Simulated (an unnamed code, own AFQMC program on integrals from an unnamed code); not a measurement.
# TaO2 (quartet): quantum Monte Carlo beside coupled cluster at angle O2–Ta1–O3 = 180.0°, def2-SVP

Aim: compute TaO2 (quartet) with auxiliary-field quantum Monte Carlo on the same integrals as coupled cluster, and set the energies side by side.

The runs use the unnamed code, Gaussian basis, and an in-house AFQMC program on its integrals; all values are calculated; def2-SVP, frozen cores.

Plan: PBE (unrestricted); r2SCAN (unrestricted); PBE0 (unrestricted); B3LYP (unrestricted); wB97M-V (unrestricted); B2PLYP (unrestricted); CCSD(T) on ROHF; CCSDT(Q) on ROHF; Phaseless AFQMC, CISD trial on ROHF; Phaseless AFQMC, single-determinant trial on ROHF; CCSD(T) on UHF; CCSDT(Q) on UHF; Phaseless AFQMC, CISD trial on UHF; Phaseless AFQMC, single-determinant trial on UHF.

2 further runs of the same task are left out: 2 that didn't finish.

## (1) The geometry

The geometry derives from a PBE0/def2-TZVP stationary point (not a proven minimum). One angle is set to the value named; bond lengths are kept. No spin-orbit coupling is included. Elements past krypton take def2 core potentials.

3 atoms, charge 0, spin multiplicity 4.

Atoms are counted from 1 here; the program's logs count them from 0.

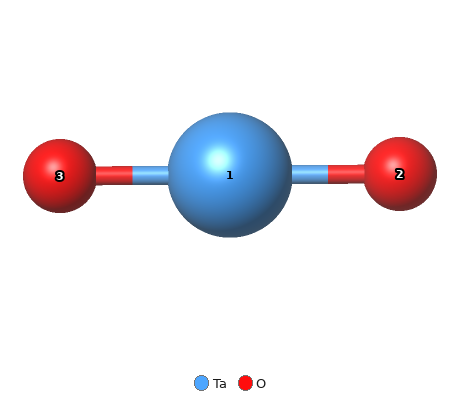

The geometry (tantalum blue, oxygen red); atoms are numbered from 1 in the order of the file.

As a file:

```xyz
3

Ta    0.0000    0.0000    0.0000
O     0.0000    0.0000   -1.7948
O     0.0000    0.0000    1.7948
```

## (2) PBE (unrestricted)

in.yaml reads:

```yaml
crystal:
  periodic: [false, false, false]
  atoms:
    - {symbol: Ta, position_ang: [0.000000, 0.000000, 0.000000]}
    - {symbol: O, position_ang: [0.000000, 0.000000, -1.794800]}
    - {symbol: O, position_ang: [0.000000, 0.000000, 1.794800]}
basis:
  gaussian: {orbitals: def2-SVP}
magnetization: {spin_polarized: true, initial_magnetization: 3}
hamiltonian: {xc: {name: PBE}}
output: {orbitals: {seedname: orbitals}}
```

Run with:

```
dft run in.yaml --threads 1 --pin off --events-out ev --progress --plain --max-ram 5632MiB --backend cpu
```

Log:

```text
Functional definition: PBE
  name "PBE"
  cite "Perdew, Burke & Ernzerhof, Phys. Rev. Lett. 77, 3865 (1996) doi:10.1103/PhysRevLett.77.3865"
  parent pbe
  parameter kappa = 0.804
  parameter beta = 0.06672455060314922
  exchange = pbe_x(kappa = kappa, mu = beta*pi^2/3)
  correlation = pbe_c(beta = beta)
590 factors; their error is unknown
mean field evaluation 1: about -5628.3031 eV, gradient 4.7e1 eV
mean field evaluation 2: about -5402.1780 eV, gradient 1.9e2 eV
mean field evaluation 4: about -5636.6120 eV, gradient 8.0e0 eV
mean field evaluation 8: about -5636.8983 eV, gradient 8.0e-2 eV
mean field evaluation 16: about -5636.8653 eV, gradient 6.5e-6 eV
mean field evaluation 32: about -5635.9880 eV, gradient 1.7e0 eV
mean field -5636.86534708 eV, -207.1509807006 hartree, gradient 3.7e-6 eV, S^2 3.753824; 2 other end points of the search recorded, 0 dependent functions left out
reference -5636.86539075 eV, -207.1509823055 hartree; 16, 13 occupied and 44, 47 virtual orbitals, 590 factors
Total energy: -5636.86539075 eV, -207.1509823055 hartree
```

Run time: 3.6 s. Hardware: 1 thread of AMD EPYC 7R13 (Zen 3), shared host; peak memory 1.6 GiB.

From the report: ⟨S²⟩ of the determinant 3.754 (pure quartet: 3.75).

## (3) r2SCAN (unrestricted)

in.yaml, as its differences from that of step 2:

```diff
@@ -9,3 +9,2 @@
 magnetization: {spin_polarized: true, initial_magnetization: 3}
-hamiltonian: {xc: {name: PBE}}
-output: {orbitals: {seedname: orbitals}}
+hamiltonian: {xc: {name: r2SCAN}}
```

Launched as before.

Log:

```text
Functional definition: r2SCAN
  name "r2SCAN"
  cite "Furness, Kaplan, Ning, Perdew & Sun, J. Phys. Chem. Lett. 11, 8208 (2020) doi:10.1021/acs.jpclett.0c02405"
  cite "Furness, Kaplan, Ning, Perdew & Sun, J. Phys. Chem. Lett. 11, 9248 (2020) doi:10.1021/acs.jpclett.0c03077"
  parent r2scan
  parameter k0 = 0.174
  parameter k1 = 0.065
  parameter a1 = 4.9479
  exchange = r2scan_x(k0 = k0, k1 = k1, a1 = a1)
  correlation = r2scan_c
590 factors; their error is unknown
mean field evaluation 1: about -5631.1348 eV, gradient 4.4e1 eV
mean field evaluation 2: about -5440.8770 eV, gradient 1.8e2 eV
mean field evaluation 4: about -5638.6814 eV, gradient 5.7e0 eV
mean field evaluation 8: about -5638.8271 eV, gradient 1.2e-1 eV
mean field evaluation 16: about -5638.7943 eV, gradient 4.8e-5 eV
mean field evaluation 32: about -5638.7945 eV, gradient 1.4e-2 eV
mean field -5638.79431588 eV, -207.2218689964 hartree, gradient 3.8e-5 eV, S^2 3.757157; 5 other end points of the search recorded, 0 dependent functions left out
reference -5638.79434015 eV, -207.2218698884 hartree; 16, 13 occupied and 44, 47 virtual orbitals, 590 factors
Total energy: -5638.79434015 eV, -207.2218698884 hartree
```

Wall time 11 s (1 thread of AMD EPYC 7R13 (Zen 3), shared host); peak memory 1.6 GiB.

From the report: ⟨S²⟩ of the determinant 3.757 (pure quartet: 3.75).

## (4) PBE0 (unrestricted)

in.yaml, as its differences from that of step 3:

```diff
@@ -9,2 +9,3 @@
 magnetization: {spin_polarized: true, initial_magnetization: 3}
-hamiltonian: {xc: {name: r2SCAN}}
+hamiltonian: {xc: {name: PBE0}}
+output: {orbitals: {seedname: orbitals}}
```

Same command.

Log:

```text
Functional definition: PBE0
  name "PBE0"
  cite "Adamo & Barone, J. Chem. Phys. 110, 6158 (1999) doi:10.1063/1.478522"
  cite "Perdew, Burke & Ernzerhof, Phys. Rev. Lett. 77, 3865 (1996) doi:10.1103/PhysRevLett.77.3865"
  parent pbe
  parameter a = 0.25
  parameter kappa = 0.804
  parameter beta = 0.06672455060314922
  exchange = (1 - a)*pbe_x(kappa = kappa, mu = beta*pi^2/3) + a*exact_x
  correlation = pbe_c(beta = beta)
569 factors; integrals over basis functions are off by at most 6.8e-4 eV
mean field evaluation 1: about -5627.6222 eV, gradient 4.3e1 eV
mean field evaluation 2: about -5486.0004 eV, gradient 1.6e2 eV
mean field evaluation 4: about -5634.7341 eV, gradient 4.6e0 eV
mean field evaluation 8: about -5634.9040 eV, gradient 1.8e-1 eV
mean field evaluation 16: about -5634.9048 eV, gradient 4.0e-5 eV
mean field -5634.90476420 eV, -207.0789306087 hartree, gradient 2.4e-5 eV, S^2 3.759010; 2 other end points of the search recorded, 0 dependent functions left out
reference -5634.90479702 eV, -207.0789318147 hartree; 16, 13 occupied and 44, 47 virtual orbitals, 569 factors
Total energy: -5634.90479702 eV, -207.0789318147 hartree
```

Wall time 2.2 s (1 thread of AMD EPYC 7R13 (Zen 3), shared host); peak memory 1.6 GiB.

From the report: ⟨S²⟩ of the determinant 3.759 (pure quartet: 3.75).

## (5) B3LYP (unrestricted)

in.yaml, as its differences from that of step 4:

```diff
@@ -9,3 +9,2 @@
 magnetization: {spin_polarized: true, initial_magnetization: 3}
-hamiltonian: {xc: {name: PBE0}}
-output: {orbitals: {seedname: orbitals}}
+hamiltonian: {xc: {name: B3LYP}}
```

Same command.

Log (excerpt; [...] marks lines left out):

```text
Functional definition: B3LYP
  name "B3LYP"
  cite "Stephens, Devlin, Chabalowski & Frisch, J. Phys. Chem. 98, 11623 (1994) doi:10.1021/j100096a001"
  cite "Becke, Phys. Rev. A 38, 3098 (1988) doi:10.1103/PhysRevA.38.3098"
  cite "Lee, Yang & Parr, Phys. Rev. B 37, 785 (1988) doi:10.1103/PhysRevB.37.785"
  cite "Vosko, Wilk & Nusair, Can. J. Phys. 58, 1200 (1980) doi:10.1139/p80-159"
[...]
569 factors; integrals over basis functions are off by at most 6.8e-4 eV
[...]
mean field -5640.21491991 eV, -207.2740752317 hartree, gradient 1.9e-5 eV, S^2 3.756561; 2 other end points of the search recorded, 0 dependent functions left out
reference -5640.21513345 eV, -207.2740830793 hartree; 16, 13 occupied and 44, 47 virtual orbitals, 569 factors
Total energy: -5640.21513345 eV, -207.2740830793 hartree
```

Wall time 2.1 s (1 thread of AMD EPYC 7R13 (Zen 3), shared host); peak memory 1.6 GiB.

From the report: ⟨S²⟩ of the determinant 3.757 (pure quartet: 3.75).

## (6) wB97M-V (unrestricted)

in.yaml, as its differences from that of step 5:

```diff
@@ -9,2 +9,3 @@
 magnetization: {spin_polarized: true, initial_magnetization: 3}
-hamiltonian: {xc: {name: B3LYP}}
+hamiltonian: {xc: {name: wB97M-V}}
+output: {orbitals: {seedname: orbitals}}
```

Launched as before.

Log (excerpt; [...] marks lines left out):

```text
Functional definition: wB97M-V
  name "wB97M-V"
  cite "Mardirossian & Head-Gordon, J. Chem. Phys. 144, 214110 (2016) doi:10.1063/1.4952647"
  cite "Becke, J. Chem. Phys. 107, 8554 (1997) doi:10.1063/1.475007"
  cite "Vydrov & Van Voorhis, J. Chem. Phys. 133, 244103 (2010) doi:10.1063/1.3521275"
  # Of w^i u^j: cxij and so on, Table III.
[...]
  gx(w, u) = 1 - cx + cx01*u + cx10*w
  gss(w, u) = css00 + css04*u^4 + css10*w + css20*w^2 + css43*w^4*u^3
  gos(w, u) = cos00 + cos10*w + (cos20 + cos21*u)*w^2 + (cos60 + cos61*u)*w^6
[...]
      + integral(e_c_pw_mod_opposite_spin*gos(b97_w_opposite, b97_u_opposite)) + vv10(b, c)
569 factors; integrals over basis functions are off by at most 6.8e-4 eV
124 factors; integrals over basis functions are off by at most 1.6e-4 eV
[...]
mean field -5635.64812481 eV, -207.1062486072 hartree, gradient 2.8e-6 eV, S^2 3.759638; 2 other end points of the search recorded, 0 dependent functions left out
reference -5635.64817462 eV, -207.1062504376 hartree; 16, 13 occupied and 44, 47 virtual orbitals, 569 factors
Total energy: -5635.64817462 eV, -207.1062504376 hartree
```

Wall time 12 s (1 thread of AMD EPYC 7R13 (Zen 3), shared host); peak memory 1.6 GiB.

From the report: ⟨S²⟩ of the determinant 3.760 (pure quartet: 3.75).

## (7) B2PLYP (unrestricted)

in.yaml, as its differences from that of step 6:

```diff
@@ -9,3 +9,3 @@
 magnetization: {spin_polarized: true, initial_magnetization: 3}
-hamiltonian: {xc: {name: wB97M-V}}
-output: {orbitals: {seedname: orbitals}}
+hamiltonian: {xc: {name: B2PLYP}}
+correlation: {electrons: outside_noble_gas}
```

The command is unchanged.

Log (excerpt; [...] marks lines left out):

```text
Functional definition: B2PLYP
  name "B2PLYP"
  cite "Grimme, J. Chem. Phys. 124, 034108 (2006) doi:10.1063/1.2148954"
  cite "Becke, Phys. Rev. A 38, 3098 (1988) doi:10.1103/PhysRevA.38.3098"
  cite "Lee, Yang & Parr, Phys. Rev. B 37, 785 (1988) doi:10.1103/PhysRevB.37.785"
[...]
569 factors; integrals over basis functions are off by at most 6.8e-4 eV
[...]
mean field -5626.52982668 eV, -206.7711573317 hartree, gradient 2.2e-6 eV, S^2 3.769661; 7 other end points of the search recorded, 0 dependent functions left out
6 core orbitals not correlated: weight in the atoms' cores, before any rotation towards them, 0.972 or more for the frozen orbitals, at most 0.021 for the correlated occupied ones
reference -5626.52996072 eV, -206.7711622574 hartree; 10, 7 occupied and 44, 47 virtual orbitals, 569 factors
second order -17.75396525 eV of doubles, -0.00000000 eV of singles
Total energy: -5631.32353134 eV, -206.9473227284 hartree
```

It took 8.5 s on 1 thread of AMD EPYC 7R13 (Zen 3), shared host; peak memory 1.6 GiB.

From the report: ⟨S²⟩ of the determinant 3.770 (pure quartet: 3.75).

## (8) CCSD(T) on ROHF

in.yaml, as its differences from that of step 7:

```diff
@@ -8,4 +8,3 @@
   gaussian: {orbitals: def2-SVP}
-magnetization: {spin_polarized: true, initial_magnetization: 3}
-hamiltonian: {xc: {name: B2PLYP}}
-correlation: {electrons: outside_noble_gas}
+magnetization: {spin_polarized: false, initial_magnetization: 3}
+correlation: {method: ccsd_t, electrons: outside_noble_gas, hamiltonian_folder: ham}
```

Run with:

```
dft run in.yaml --threads 1 --pin off --events-out ev --progress --plain --max-ram 16896MiB --backend cuda --devices 0, --max-vram 18GiB
```

Log (excerpt; [...] marks lines left out):

```text
Functional definition: HF
  name "HF"
  cite "Fock, Z. Phys. 61, 126 (1930) doi:10.1007/BF01340294"
  parent pbe
[...]
569 factors; integrals over basis functions are off by at most 6.8e-4 eV
[...]
mean field -5602.85687523 eV, -205.9011924117 hartree, gradient 2.5e-6 eV, S^2 3.750000; 36 other end points of the search recorded, 0 dependent functions left out
[...]
determinant -5602.85687523 eV, -205.9011924117 hartree, with singles and doubles -5615.56865428 eV, -206.3683416758 hartree
determinant -5602.35861712 eV, -205.8828817641 hartree, with singles and doubles -5614.51940930 eV, -206.3297826339 hartree
determinant -5602.35441889 eV, -205.8827274821 hartree, with singles and doubles -5614.51931425 eV, -206.3297791409 hartree
determinant -5602.32175147 eV, -205.8815269763 hartree, with singles and doubles -5615.77644609 eV, -206.3759778839 hartree
[...]
determinant -5599.42363459 eV, -205.7750231455 hartree, with singles and doubles -5610.11312383 eV, -206.1678546296 hartree
determinant -5602.85687523 eV, -205.9011924117 hartree, with singles and doubles -5615.66940706 eV, -206.3720442722 hartree
determinant -5602.32175147 eV, -205.8815269763 hartree, with singles and doubles -5615.78688378 eV, -206.3763614618 hartree
[...]
6 core orbitals not correlated: weight in the atoms' cores, before any rotation towards them, 0.962 or more for the frozen orbitals, at most 0.030 for the correlated occupied ones
reference -5602.32175147 eV, -205.8815269763 hartree; 10, 7 occupied and 44, 47 virtual orbitals, 569 factors
second order -13.90014537 eV of doubles, -0.29113905 eV of singles
cycle   1  -12.58321639 eV  change    -1.1e0 eV  update   1.0e-1
[...]
cycle  15  -13.46513494 eV  change   -4.5e-6 eV  update   9.4e-7
perturbative correction -0.69364860 eV, -0.0254911159 hartree
WARN: these amplitudes may be one of several solutions (largest doubles amplitude 0.10, level shift 8.53 eV)
Total energy: -5616.48053501 eV, -206.4018526744 hartree
```

Run time: 66 s. Hardware: 1 × NVIDIA H100 80GB HBM3 with 1 thread of AMD EPYC 7R13 (Zen 3), shared host; peak host memory 1.6 GiB.

From the report: correlation -14.1588 eV; T1 0.039; largest double amplitude 0.10. The report flags that the cluster equations may have other roots.

This run also writes the integrals to the folder ham.

## (9) CCSDT(Q) on ROHF

in.yaml, as its differences from that of step 8:

```diff
@@ -9,2 +9,2 @@
 magnetization: {spin_polarized: false, initial_magnetization: 3}
-correlation: {method: ccsd_t, electrons: outside_noble_gas, hamiltonian_folder: ham}
+correlation: {method: ccsdt_q, electrons: outside_noble_gas}
```

Launched as before.

Log (excerpt; [...] marks lines left out):

```text
Functional definition: HF
  name "HF"
  cite "Fock, Z. Phys. 61, 126 (1930) doi:10.1007/BF01340294"
  parent pbe
[...]
1053 factors; integrals over basis functions are off by at most 1.5e-7 eV
[...]
mean field -5602.85708686 eV, -205.9012001891 hartree, gradient 2.4e-6 eV, S^2 3.750000; 36 other end points of the search recorded, 0 dependent functions left out
[...]
determinant -5602.85708686 eV, -205.9012001891 hartree, with singles and doubles -5615.56889698 eV, -206.3683505948 hartree
determinant -5602.35883175 eV, -205.8828896515 hartree, with singles and doubles -5614.51965305 eV, -206.3297915916 hartree
determinant -5602.35463397 eV, -205.8827353861 hartree, with singles and doubles -5614.51955803 eV, -206.3297880995 hartree
determinant -5602.32196452 eV, -205.8815348060 hartree, with singles and doubles -5615.77668953 eV, -206.3759868301 hartree
[...]
determinant -5599.42383785 eV, -205.7750306151 hartree, with singles and doubles -5610.11338291 eV, -206.1678641505 hartree
determinant -5602.85708686 eV, -205.9012001891 hartree, with singles and doubles -5615.66965004 eV, -206.3720532012 hartree
determinant -5602.32196452 eV, -205.8815348060 hartree, with singles and doubles -5615.78712720 eV, -206.3763704074 hartree
[...]
6 core orbitals not correlated: weight in the atoms' cores, before any rotation towards them, 0.962 or more for the frozen orbitals, at most 0.030 for the correlated occupied ones
reference -5602.32196452 eV, -205.8815348060 hartree; 10, 7 occupied and 44, 47 virtual orbitals, 1053 factors
second order -13.90019945 eV of doubles, -0.29114027 eV of singles
cycle   1  -12.58324522 eV  change    -1.1e0 eV  update   1.1e-1
[...]
cycle  24  -14.17876078 eV  change    3.1e-7 eV  update   2.5e-7
perturbative correction -0.10021626 eV, -0.0036828797 hartree
WARN: these amplitudes may be one of several solutions (largest doubles amplitude 0.13, level shift 8.53 eV)
Total energy: -5616.60094156 eV, -206.4062775336 hartree
```

Wall time 76 s (1 × NVIDIA H100 80GB HBM3 with 1 thread of AMD EPYC 7R13 (Zen 3), shared host); peak host memory 1.6 GiB.

From the report: correlation -14.2790 eV; T1 0.038; largest double amplitude 0.13. The report flags that the cluster equations may have other roots.

## (10) Phaseless AFQMC, CISD trial on ROHF

It reads the integrals that the CCSD(T) run on this determinant wrote.

Run with:

```
afqmc ham --method phaseless --trial cisd --walkers 4000 --populations 20 --least-time 60 --time-step 0.005 --steps-per-block 50 --equilibration-blocks 40 --max-blocks 4000 --target-error 0.00024 --factor-cut 1e-05 --start spin_pure --seed 8519 --release-times 0.24,0.6,1.2,1.8,2.6 --release-step 0.04 --release-every 4 --taylor-order 6
```

Log:

```text
orbitals 54  electrons 10 7  factors 443 of 569
reference energy -205.88152698 Eh
CCSD correlation -0.49483462 Eh in 14 cycles, weight of the determinant in the CISD state 0.8044
energy of the start -206.376395 Eh
 block  time / (1/Eh)  mean weight  energy / Eh
     1     0.250  1.0002  -206.368039
     2     0.500  1.0000  -206.377997
     3     0.750  1.0004  -206.384714
     4     1.000  1.0006  -206.392217
     5     1.250  0.9998  -206.394889
     6     1.500  1.0001  -206.403000
     7     1.750  1.0001  -206.403040
     8     2.000  0.9999  -206.398950
     9     2.250  0.9999  -206.400358
    10     2.500  1.0002  -206.401402
    11     2.750  0.9999  -206.399886
    13     3.250  1.0000  -206.399786
    15     3.750  1.0000  -206.401208
    17     4.250  1.0007  -206.406670
    19     4.750  0.9997  -206.402443
    21     5.250  1.0001  -206.401156
    23     5.750  0.9999  -206.404242
    25     6.250  0.9999  -206.407510
    27     6.750  1.0000  -206.400914
    29     7.250  1.0003  -206.402929
    31     7.750  1.0002  -206.404946
    33     8.250  0.9995  -206.403699
    35     8.750  0.9999  -206.405591
    37     9.250  1.0001  -206.406159
    39     9.750  1.0000  -206.401689
    41    10.250  1.0000  -206.401492
    43    10.750  1.0002  -206.402331
    45    11.250  1.0000  -206.398872
    47    11.750  1.0007  -206.399072
    49    12.250  1.0001  -206.398056
    51    12.750  0.9998  -206.400844
    53    13.250  1.0001  -206.400587
    55    13.750  0.9996  -206.398992
    57    14.250  1.0000  -206.402927
    59    14.750  1.0001  -206.400303
    61    15.250  1.0000  -206.406155
    63    15.750  0.9998  -206.405561
    65    16.250  0.9999  -206.400854
    67    16.750  1.0006  -206.402070
    69    17.250  0.9998  -206.405329
    71    17.750  1.0004  -206.398228
    73    18.250  1.0006  -206.401878
    75    18.750  1.0006  -206.401162
    77    19.250  1.0003  -206.407266
    79    19.750  0.9998  -206.398412
    81    20.250  1.0001  -206.402335
    83    20.750  1.0001  -206.400234
    85    21.250  1.0005  -206.402153
    87    21.750  0.9998  -206.400254
    89    22.250  1.0000  -206.398668
    91    22.750  1.0005  -206.397119
    93    23.250  1.0003  -206.403051
    95    23.750  0.9999  -206.404335
    97    24.250  0.9998  -206.403628
    99    24.750  1.0003  -206.404599
   101    25.250  0.9998  -206.402493
   103    25.750  1.0001  -206.405743
   105    26.250  0.9997  -206.400947
   107    26.750  1.0005  -206.402366
   109    27.250  1.0000  -206.399579
   111    27.750  1.0002  -206.403590
   113    28.250  1.0004  -206.400261
   115    28.750  1.0002  -206.408701
error from the spread of 20 populations
released: time / (1/Eh)  energy / Eh  error  mean overlap
  0.24  -206.402478  0.000471  0.9982
  0.60  -206.403814  0.000445  0.9955
  1.20  -206.404748  0.000487  0.9957
  1.80  -206.403965  0.003120  0.9854
  2.60  -206.406993  0.001109  0.9897
energy -206.401722 +/- 0.000617 Eh
```

Energy -5616.4770 ± 0.0168 eV. Caveats: constraint bias not in the error; error above the target; other roots.

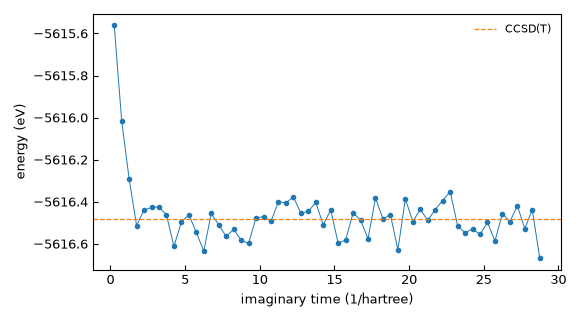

Block energies along the walk.

(Continued in part 2 of 2.)
